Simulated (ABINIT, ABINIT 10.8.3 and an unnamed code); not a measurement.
# Do two plane-wave codes agree on HgS (P3_221)?

Aim: repeat a many-body step on HgS (P3_221) in a second program.

Method: PBE and many-body steps on it, plane waves, in ABINIT 10.8.3 and the unnamed code.

**1. The starting structure**

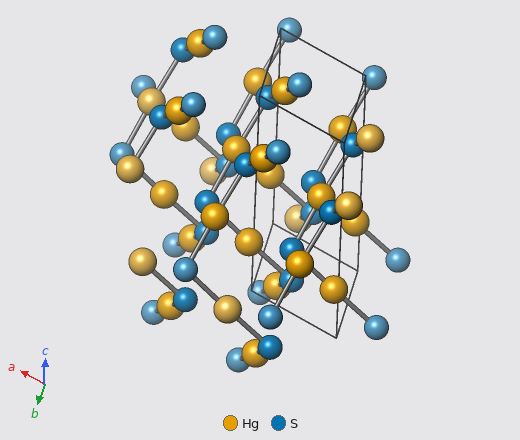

The cell as given, from a free direction (mercury orange, sulfur blue). 2×2×1 cells are drawn. Some periodic images of atoms are drawn too.

The cell and positions are those that the Materials Project relaxed with its own functionals (PBE, PBE+U or r2SCAN), kept fixed. Spin-orbit coupling is left out unless a step names it.

**2. Empty states on the mesh, 3×3×2 mesh, 585 bands**

This step: ABINIT 10.8.3; DFT, PBE, plane waves, norm-conserving pseudopotentials.

The sums over transitions need many empty states on a uniform mesh; this step solves for them.

File run.abi:

```
acell 3*1.0 Angstrom
rprim 
  4.430708136521 0.000000000020 0.000000000000
  -2.215354068278 3.837105802972 0.000000000000
  0.000000000000 0.000000000000 9.745591000000
ntypat 2
znucl 80 16
natom 6
typat 1 1 1 2 2 2
xred 
  0.241550000000 -0.000000000000 0.666666666667
  0.758450000000 0.758450000000 -0.000000000000
  0.000000000000 0.241550000000 0.333333333333
  0.543488000000 -0.000000000000 0.166666666667
  0.456512000000 0.456512000000 0.500000000000
  0.000000000000 0.543488000000 0.833333333333
pp_dirpath "pseudos"
pseudos "Hg.upf, S.upf"
ecut 29
ngkpt 3 3 2
nshiftk 1
shiftk 0 0 0
kptopt 1
chksymbreak 0
iscf -2
irdden 1
istwfk *1
nband 585
nbdbuf 52
tolwfr 1e-09
nstep 60
prtvol 0
indata_prefix "in"
outdata_prefix "out"
tmpdata_prefix "tmp"
```

On the command line:

```sh
$ OMP_NUM_THREADS=1 mpirun -n 16 abinit run.abi > log
```

Numbers of over 12 decimals in the logs are rounded to 6 here.

Output:

```text
.Version 10.8.3 of ABINIT. v10.8.2 released Aug 2026.

 Symmetries : space group P3_2 2 1 (#154); Bravais hP (primitive hexag.)
[... echo of the input left out ...]
== DATASET  1 ==================================================================
-   mpi_nproc: 16, omp_nthreads: 1 (-1 if OMP is not activated)
-    --> not optimal distribution: autoparal keyword recommended in input file <--

--- !DatasetInfo
iteration_state: {dtset: 1, }
dimensions: {natom: 6, nkpt: 6, mband: 585, nsppol: 1, nspinor: 1, nspden: 1, mpw: 8400, }
cutoff_energies: {ecut:  29.0, pawecutdg:  -1.0, }
[...]
4.56110    4.56602    4.56602    4.58256    4.58279    4.58874    4.59781    4.59819
   4.60480    4.61119    4.61135    4.63772    4.64005    4.64365    4.64589    4.65945
   4.67374
 prteigrs : prtvol=0 or 1, do not print more k-points.

== END DATASET(S) ==============================================================
================================================================================

 -outvars: echo values of variables after computation  --------
            nband         585
             nkpt           6
          spgroup         154
 [... the other variables as echoed above ...]

 Calculation completed.
```

On 16 MPI ranks of AMD EPYC 7R43, shared host.

Numbers from this step:

- gap: 1.689 eV
- k of the valence top: 0, 0, 0.5
- k of the conduction bottom: 0, 0, 0
- least direct gap: 1.701 eV
- k points computed: 6
- lowest point of the top converged band, above the valence top: 112.3808 eV

On this mesh the gap is 1.689 eV.

The density comes from a self-consistent run that is not shown.

**3. Screening, 3×3×2 mesh, 240 bands, screening to 141.5 eV**

The RPA dielectric matrix is built and inverted for each q.

This step: RPA screening on PBE, plane waves, norm-conserving pseudopotentials.

Changes to run.abi since step 2:

```diff
@@ -24,10 +24,11 @@
 chksymbreak 0
-iscf -2
-irdden 1
 istwfk *1
-nband 585
-nbdbuf 52
-tolwfr 1e-09
-nstep 60
-prtvol 0
+occopt 1
+irdwfk 1
+optdriver 3
+nband 240
+ecuteps 5.2
+inclvkb 2
+awtr 1
+symchi 1
 indata_prefix "in"
```

Output:

```text
.Version 10.8.3 of ABINIT. v10.8.2 released Aug 2026.

 Symmetries : space group P3_2 2 1 (#154); Bravais hP (primitive hexag.)
[... echo of the input left out ...]
== DATASET  1 ==================================================================
-   mpi_nproc: 16, omp_nthreads: 1 (-1 if OMP is not activated)

--- !DatasetInfo
iteration_state: {dtset: 1, }
dimensions: {natom: 6, nkpt: 6, mband: 240, nsppol: 1, nspinor: 1, nspden: 1, mpw: 8400, }
cutoff_energies: {ecut:  29.0, pawecutdg:  -1.0, }
electrons: {nelect:   7.80000000E+01, charge:   0.00000000E+00, occopt:   1.00000000E+00, tsmear:   1.00000000E-02, }

 SCREENING: Calculation of the susceptibility and dielectric matrices

 Based on a program developped by R.W. Godby, V. Olevano, G. Onida, and L. Reining.
 Incorporated in ABINIT by V. Olevano, G.-M. Rignanese, and M. Torrent.
.Using double precision arithmetic ; gwpc =  8

[... cell and pseudopotentials left out ...]
--------------------------------------------------------------------------------

 ==== K-mesh for the wavefunctions ====
 Number of points in the irreducible wedge :     6
[... list of points left out ...]
 Together with  6 symmetry operations and time-reversal symmetry
 yields    18 points in the full Brillouin Zone.

 ==== Q-mesh for the screening function ====
 Number of points in the irreducible wedge :     6
[... list of points left out ...]
 Together with  6 symmetry operations and time-reversal symmetry
 yields    18 points in the full Brillouin Zone.

 setmesh: FFT mesh size selected  =    27x   27x   72
          total number of points  =        52488

 vcoul_init : cutoff-mode = AUXILIARY_FUNCTION
 q-points for optical limit:   1
     1)      0.000010    0.000020    0.000030

- screening: taking advantage of time-reversal symmetry
- Maximum band index for partially occupied states nbvw = 39
- Remaining bands to be divided among processors   nbcw = 201
- Number of bands treated by each node ~12

 Number of electrons calculated from density =   78.0000; Expected =   78.0000
 average of density, n =  0.069761
 r_s =    1.5070
 omega_plasma =   25.4778 [eV]

 calculating chi0 at frequencies [eV] :
  1    0.000000E+00    0.000000E+00
  2    0.000000E+00    2.547781E+01

--------------------------------------------------------------------------------
  q-point number  1        q = ( 0.000000, 0.000000, 0.000000) [r.l.u.]
--------------------------------------------------------------------------------
[... chi0 elements left out ...]
 For q-point:  0.000010 0.000020 0.000030
  dielectric constant =   6.3112
  dielectric constant without local fields =   7.7809

  Average fulfillment of the sum rule on Im[epsilon] for q-point    1 :     71.22  [%]
[... wings left out ...]
  q-point number  2        q = ( 0.333333, 0.000000, 0.000000) [r.l.u.]
--------------------------------------------------------------------------------
[... chi0 elements left out ...]
  Average fulfillment of the sum rule on Im[epsilon] for q-point    2 :     72.90  [%]

 [... 4 further q-points ...]
```

Numbers from this step:

```
ε∞ with local fields, on this mesh, along the program's q direction : 6.311
the same without local fields                                       : 7.781
plasma frequency                                                    : 25.48 eV
plane waves in the screening matrix                                 : 649
```

Local fields lower ε∞ by 19 %. On a Γ-centred mesh this coarse the value itself is usually too large, while a short band sum pulls it down.

**4. ABINIT, norm-conserving, Godby-Needs plasmon pole**

The self-energy is evaluated for the states that the input lists, and the levels follow from it, in one-shot runs by the linearised quasiparticle equation.

This step: G0W0 on PBE, plane waves, norm-conserving pseudopotentials.

Changes to run.abi since step 3:

```diff
@@ -27,8 +27,17 @@
 irdwfk 1
-optdriver 3
+optdriver 4
 nband 240
+gwcalctyp 0
+ecutsigx 29
+symsigma 1
+nkptgw 2
+kptgw 
+  0.0000000000 0.0000000000 0.5000000000
+  0.0000000000 0.0000000000 0.0000000000
+bdgw 
+  38 41
+  38 42
 ecuteps 5.2
-inclvkb 2
-awtr 1
-symchi 1
+irdscr 1
+ppmodel 1
 indata_prefix "in"
```

Output:

```text
.Version 10.8.3 of ABINIT. v10.8.2 released Aug 2026.

 Symmetries : space group P3_2 2 1 (#154); Bravais hP (primitive hexag.)
[... echo of the input left out ...]
== DATASET  1 ==================================================================
-   mpi_nproc: 16, omp_nthreads: 1 (-1 if OMP is not activated)

--- !DatasetInfo
iteration_state: {dtset: 1, }
dimensions: {natom: 6, nkpt: 6, mband: 240, nsppol: 1, nspinor: 1, nspden: 1, mpw: 8400, }
cutoff_energies: {ecut:  29.0, pawecutdg:  -1.0, }
electrons: {nelect:   7.80000000E+01, charge:   0.00000000E+00, occopt:   1.00000000E+00, tsmear:   1.00000000E-02, }

 SIGMA: Calculation of the GW corrections

 Based on a program developped by R.W. Godby, V. Olevano, G. Onida, and L. Reining.
 Incorporated in ABINIT by V. Olevano, G.-M. Rignanese, and M. Torrent.
.Using double precision arithmetic ; gwpc =  8

[... cell and pseudopotentials left out ...]
--------------------------------------------------------------------------------

 ==== K-mesh for the wavefunctions ====
 Number of points in the irreducible wedge :     6
[... list of points left out ...]
 Together with  6 symmetry operations and time-reversal symmetry
 yields    18 points in the full Brillouin Zone.

 ==== Q-mesh for screening function ====
 Number of points in the irreducible wedge :     6
[... list of points left out ...]
 Together with  6 symmetry operations and time-reversal symmetry
 yields    18 points in the full Brillouin Zone.

 vcoul_init : cutoff-mode = AUXILIARY_FUNCTION
 q-points for optical limit:   1
     1)      0.000010    0.000020    0.000030
 setmesh: FFT mesh size selected  =    36x   36x   90
          total number of points  =       116640

 Number of electrons calculated from density =   78.0000; Expected =   78.0000
 average of density, n =  0.069761
 r_s =    1.5070
 omega_plasma =   25.4778 [eV]

 === KS Band Gaps ===
  >>>> For spin  1
   Minimum direct gap =   1.7008 [eV], located at k-point      :   0.0000  0.0000  0.0000
   Fundamental gap    =   1.6891 [eV], Top of valence bands at :   0.0000  0.0000  0.5000
                                       Bottom of conduction at :   0.0000  0.0000  0.0000
 SIGMA fundamental parameters:
 PLASMON POLE MODEL  1
 number of plane-waves for SigmaX                 8355
 number of plane-waves for SigmaC and W            649
 number of plane-waves for wavefunctions          8355
 number of bands                                   240
 number of independent spin polarizations            1
 number of spinorial components                      1
 number of k-points in IBZ                           6
 number of q-points in IBZ                           6
 number of symmetry operations                       6
 number of k-points in BZ                           18
 number of q-points in BZ                           18
 number of frequencies for dSigma/dE                 9
 frequency step for dSigma/dE [eV]                0.25
 number of omega for Sigma on real axis              0
 max omega for Sigma on real axis  [eV]           0.00
 zcut for avoiding poles [eV]                     0.10

 EPSILON^-1 parameters (SCR file):
 dimension of the eps^-1 matrix on file            649
 dimension of the eps^-1 matrix used               649
 number of plane-waves for wavefunctions          8355
 number of bands                                   240
 number of q-points in IBZ                           6
 number of frequencies                               2
 number of real frequencies                          1
 number of imag frequencies                          1

 matrix elements of self-energy operator (all in [eV])

 Perturbative Calculation

--- !SelfEnergy_ee
iteration_state: {dtset: 1, }
kpoint     : [   0.000,    0.000,    0.500, ]
spin       : 1
KS_gap     :    2.466
QP_gap     :    3.588
Delta_QP_KS:    1.123
data: !SigmaeeData |
     Band     E0 <VxcDFT>   SigX SigC(E0)      Z dSigC/dE  Sig(E)    E-E0       E
       38   3.615 -14.231 -17.161   2.359   0.780  -0.282 -14.677  -0.445   3.170
       39   3.615 -14.231 -17.161   2.359   0.780  -0.282 -14.677  -0.445   3.170
       40   6.081 -13.892 -10.137  -2.910   0.802  -0.248 -13.215   0.677   6.758
       41   6.081 -13.892 -10.137  -2.910   0.802  -0.248 -13.215   0.677   6.758

--- !SelfEnergy_ee
iteration_state: {dtset: 1, }
kpoint     : [   0.000,    0.000,    0.000, ]
spin       : 1
KS_gap     :    1.701
QP_gap     :    2.772
Delta_QP_KS:    1.071
data: !SigmaeeData |
     Band     E0 <VxcDFT>   SigX SigC(E0)      Z dSigC/dE  Sig(E)    E-E0       E
       38   3.603 -14.146 -17.065   2.351   0.780  -0.282 -14.589  -0.443   3.161
       39   3.603 -14.146 -17.065   2.351   0.780  -0.282 -14.589  -0.443   3.161
       40   5.304 -14.418 -11.225  -2.410   0.802  -0.246 -13.790   0.628   5.933
       41   7.061 -11.670  -7.643  -3.343   0.812  -0.231 -11.114   0.556   7.617
       42   7.061 -11.670  -7.643  -3.343   0.812  -0.231 -11.114   0.556   7.617

== END DATASET(S) ==============================================================
================================================================================

 -outvars: echo values of variables after computation  --------
           etotal      0.0000000000E+00
            nband         240
             nkpt           6
          spgroup         154
 [... the other variables as echoed above ...]

 Calculation completed.
```

Hardware: 16 MPI ranks.

Numbers from this step:

| Property | Result |
| --- | --- |
| G0W0 gap on the points computed | 2.763 eV |
| starting gap on the mesh | 1.689 eV |
| k of the valence top | 0, 0, 0.5 |
| k of the conduction bottom | 0, 0, 0 |
| Z at the valence top | 0.78 |
| Z at the conduction bottom | 0.802 |
| least direct G0W0 gap on the computed points | 2.772 eV |

The gap on the mesh goes from 1.69 eV to 2.76 eV, a correction of +1.07 eV.

**5. The unnamed code, norm-conserving, Godby-Needs plasmon pole**

This step: unnamed code; G0W0 on PBE, plane waves, norm-conserving pseudopotentials.

G0W0 replaces the xc potential by the self-energy, built once from these orbitals. Only a window of levels is corrected, while the sums run over the empty bands that the input names.

File input.yaml:

```yaml
crystal:
  lattice:
    - [4.4307081365, 0.0, 0.0]
    - [-2.2153540683, 3.837105803, 0.0]
    - [0.0, 0.0, 9.745591]
  atoms:
    - { symbol: Hg, position: [0.24155, 0.0, 0.6666666667] }
    - { symbol: Hg, position: [0.75845, 0.75845, 0.0] }
    - { symbol: Hg, position: [0.0, 0.24155, 0.3333333333] }
    - { symbol: S, position: [0.543488, 0.0, 0.1666666667] }
    - { symbol: S, position: [0.456512, 0.456512, 0.5] }
    - { symbol: S, position: [0.0, 0.543488, 0.8333333333] }
kpoints:
  mp_grid: { grid: [3, 3, 2] }
hamiltonian:
  xc: pbe
  pseudopotentials: { kind: nc, accuracy: standard }
scf:
  occupations: { method: fixed }
gw:
  n_empty_bands: 201
  ecut_chi: 141.5
  qp_bands: [v2, c2]
  qp_kpoints: [[0.0, 0.0, 0.5], [0.0, 0.0, 0.0]]
  screening: { model: godby_needs }
  pair_densities: pseudo
  plasmon_pole_fit_frequency: 25.4778
basis:
  ecutwfc: 789.13
```

On the command line:

```sh
$ dft run input.yaml --threads 16 --pin off --max-ram 29491MiB --backend cpu --events-out ev --progress --plain --runs-dir out
```

Output:

```text
Warning: basis.ecutwfc = 789.13 eV is below the records' recommended 897.975746 eV, and the density's cutoff is lower with it unless basis.ecutrho_ratio is high enough to keep the records' density cutoff: compare with a run at a higher cutoff
Engine: dft, x86_64-unknown-linux-gnu
Pseudopotentials: kind: nc
Pseudopotential: Hg, nc, valence charge 20, recommended cutoff 897.975746 eV (normal), Hg.nc.paw (PseudoDojo's, or run here from an input of PseudoDojo's; its table is named by hamiltonian.pseudopotentials.accuracy)
Pseudopotential: S, nc, valence charge 6, recommended cutoff 770 eV (normal), S.nc.paw (PseudoDojo's, or run here from an input of PseudoDojo's; its table is named by hamiltonian.pseudopotentials.accuracy)
Functional definition: PBE
  parameter kappa = 0.804
  parameter beta = 0.066725
  exchange = pbe_x(kappa = kappa, mu = beta*pi^2/3)
  correlation = pbe_c(beta = beta)
Crystal: 6 atoms, lattice volume = 165.686 Å³
Basis set: ecut = 789.13 eV, 8355 PW (Γ)
Bands: 47, of which v1, the nominal top of the filled ones, is band 39 counted from 1 (38 counted from 0)
Symmetry: 6 space group operations
Space group: P3221 (ITA 154), of the structure as read, at distance tolerance 5.5e-5 Å
k-points: 6 of 18 (time reversal used)
Non-local potential: Hg, projectors of the file, l = 0: 2, l = 1: 2, l = 2: 2, l = 3: 1
Non-local potential: S, projectors of the file, l = 0: 2, l = 1: 2, l = 2: 2
Initial density: superposition of atomic densities (chi_scale 0.1, normalization cell, long waves kept (reshape's long-wave potential 0.00 eV rms))
Initial wavefunctions: pseudopotential atomic-orbital guess
Functional: x = pbe(κ = 0.804, μ = 0.219515), c = pbe(β = 0.066725)
SCF iter   1: F=—  HF=-14501.320758 eV  |F-HF|=—  |Δ(HF+E_count)|=         —  Δρ=2.95e-2  dr2=1.33e0  ethr=3.10e-3  ⟨swp⟩=5.2  Hψ=1022  notcnv=0  defer=30
preconditioner: auto → Resta (q_TF=auto, 2.406 Å⁻¹)  ε∞=5.7  [insulator: Δε(μ)=1.954 eV  Ē_g=9.790 eV  n_scr=36 (ndim 8)  ℏωp=21.2 eV  f_vac=0.059  ε∞_Penn≈5.7]
SCF iter   2: F=—  HF=-14501.041605 eV  |F-HF|=—  |Δ(HF+E_count)|=   2.79e-1  Δρ=1.59e-2  dr2=3.24e-1  ethr=1.71e-3  ⟨swp⟩=2.2  Hψ=351  notcnv=0  defer=33
SCF iter   3: F=—  HF=-14500.980642 eV  |F-HF|=—  |Δ(HF+E_count)|=   6.10e-2  Δρ=2.88e-3  dr2=1.25e-2  ethr=4.15e-4  ⟨swp⟩=3.0  Hψ=419  notcnv=0  defer=33
SCF iter   4: F=—  HF=-14500.983407 eV  |F-HF|=—  |Δ(HF+E_count)|=   2.77e-3  Δρ=1.07e-3  dr2=1.45e-3  ethr=1.61e-5  ⟨swp⟩=2.3  Hψ=584  notcnv=0  defer=33
SCF iter   5: F=—  HF=-14500.983714 eV  |F-HF|=—  |Δ(HF+E_count)|=   3.07e-4  Δρ=3.13e-4  dr2=1.35e-4  ethr=1.86e-6  ⟨swp⟩=2.0  Hψ=493  notcnv=0  defer=33
SCF iter   6: F=—  HF=-14500.983853 eV  |F-HF|=—  |Δ(HF+E_count)|=   1.39e-4  Δρ=7.87e-5  dr2=1.25e-5  ethr=1.73e-7  ⟨swp⟩=2.0  Hψ=498  notcnv=0  defer=33
SCF iter   7: F=—  HF=-14500.983870 eV  |F-HF|=—  |Δ(HF+E_count)|=   1.66e-5  Δρ=2.21e-5  dr2=1.19e-6  ethr=1.60e-8  ⟨swp⟩=2.0  Hψ=407  notcnv=0  defer=29
SCF iter   8: F=-14500.983872 eV  HF=-14500.983872 eV  |F-HF|=3.05e-8  |Δ(HF+E_count)|=   1.94e-6  Δρ=4.43e-6  dr2=2.77e-8  ethr=1.28e-10  ⟨swp⟩=13.5  Hψ=1647  notcnv=0
SCF 1 converged in 8 iterations: F = -14500.983872 eV  dr2 = 2.77e-8
NSCF: frozen V_eff on 6 k-points
G₀W₀ screening: q 1/6
[... further progress lines ...]
NSCF: frozen V_eff on 1 k-points
NSCF: frozen V_eff on 1 k-points
SCF converged after 8 iterations
Free energy (F): -14500.983872 eV
Harris-Foulkes:  -14500.983872 eV  (|F-HF|=3.05e-8)
Internal energy: -14500.983872 eV  (E = F + TS)
E sigma→0 (E₀):  -14500.983872 eV
Fermi energy:    6.513063 eV
--- Per-component energies (eV) ---
  E_band       = -1586.224200
  E_kinetic    = 4195.093983
  E_local      = -13408.477054  (includes V_loc(G=0)·N_el)
  E_nonlocal   = 625.176697
  E_hartree    = 4449.491878
  E_xc         = -2506.286875
  E_vxc        = -1896.995776  (∫ρ·V_xc dr)
  E_ewald      = -7855.982503
  E_smearing   = -0.000000  (= −TS)
  E_closure    = -0.000000  (closes the sum)
  Σ components = -14500.983872   (vs F -14500.983872, Δ=0.00e0)
--- Band table (eV; the first three rows and the last of 6) ---
  k-point 0: bands = [... 35 lower, 5.2963, 6.4136, 6.5011, 6.5011, 8.1950, 9.9511, 9.9511, 11.1785, ... 4 higher]
  k-point 1: bands = [... 35 lower, 5.3669, 6.4484, 6.5131, 6.5131, 8.9726, 8.9726, 9.7399, 11.0388, ... 4 higher]
  k-point 2: bands = [... 35 lower, 5.0862, 5.6653, 6.0610, 6.2584, 9.1498, 9.5461, 10.1155, 10.2977, ... 4 higher]
  k-point 5: bands = [... 35 lower, 4.7921, 5.2248, 5.2248, 6.0097, 9.5693, 9.9322, 9.9322, 11.4110, ... 4 higher]
--- G₀W₀: ω_p = 25.4778 eV, 18 q-points, 201 empty bands' worth ---
  eigenvalues of the whole cell's RPA ε∞ on this k-mesh (on a slab, of 1 + 4πα/V) = 6.0449, 6.0449, 7.6464; static W/v taken at q = 0 is 0.158900
  GN-PPA: 1591728/7093525 pairs with Re ω̃² < 0 across q-mesh
    ik  band        ε_KS         Σx   Σc(E_QP)       V_xc       Z   E_QP_lin       E_QP  E_QP is
     0    38      6.5011   -17.4975     2.7408   -14.1361  0.7731     5.8778     5.8805  root
     0    39      6.5011   -17.4975     2.7408   -14.1361  0.7731     5.8778     5.8805  root
     0    40      8.1950   -11.2278    -2.7020   -14.4170  0.7951     8.6832     8.6821  root
     0    41      9.9511    -7.6391    -3.6205   -11.6636  0.8046    10.3559    10.3552  root
     1    38      6.5131   -17.5941     2.7494   -14.2220  0.7734     5.8876     5.8903  root
     1    39      6.5131   -17.5941     2.7494   -14.2220  0.7734     5.8876     5.8903  root
     1    40      8.9726   -10.1384    -3.2233   -13.8909  0.7941     9.5033     9.5018  root
     1    41      8.9726   -10.1384    -3.2233   -13.8909  0.7941     9.5033     9.5018  root
```

Wall time 19 s (16 threads); peak memory 3.3 GiB.

The column dr2 measures how far the density is from self-consistency, as an energy; F and HF (Harris–Foulkes) agree once it is small.

Numbers from this step:

```
G0W0 gap on the points computed : 2.792 eV
starting gap on the mesh        : 1.682 eV
Z at the valence top            : 0.7734
Z at the conduction bottom      : 0.7951
k of the valence top            : 0, 0, -0.5
k of the conduction bottom      : 0, 0, 0
gap by the linearised equation  : 2.796 eV
```

Against G0W0 in ABINIT (3×3×2 mesh, 240 bands, screening to 141.5 eV, Godby-Needs plasmon pole), the gap moves by +0.029 eV.

[end of part 1 of 2]

[Paths, hosts, dates, memory and timing lines, banners, echoed tables and standing remarks are left out of the program output.]

[Logs are printed without paths, hosts, clocks, repeated set-up lines and the standing remarks that a program may print on its own settings, such as how far it seeks lower states.]

[Runs of the session that timed out or met a known fault of the program may be left out.]

[Hosts, paths, dates, database ids (printed as entryN), source tags and the programs' standing remarks are cut or masked in the printed files.]

[G0W0 gaps are taken among the corrected bands and points alone; a level outside them can change the order at an edge.]

[Where the unnamed code stands beside ABINIT at settings called matched, ABINIT's density can come from a denser mesh and the files from another edition; pairs whose starting gaps differed by over 0.03 eV were left out, so agreement reads better than it is.]
